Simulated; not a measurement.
# EuCo₂P₂ seen along its three axes

EuCo₂P₂ (space group I4/mmm, No. 139), with a = 3.772 Å and c = 9.387 Å. This is the relaxed structure, by PBEsol with D3(BJ) dispersion.

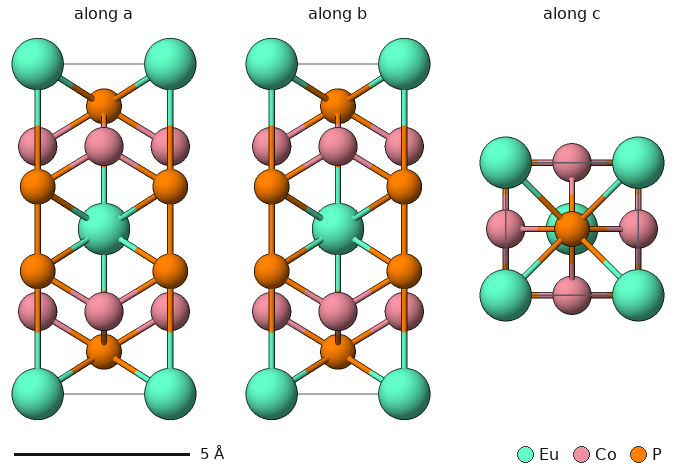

Down c the outline of the cell is a square, 3.77 Å on a side. The other two views show the cell's height c = 9.39 Å.

Atoms that lie behind one another merge in such a view: the 27 balls drawn show at 17 places down a, 17 places down b and 9 places down c.

The run (cell relaxation, PBEsol+D3(BJ), spin-polarised, EuCo2P2, 5 atoms, k-mesh 12×12×12, cutoff 420 eV) took 2.3 min on 8 threads of Arm Neoverse V2, shared host.
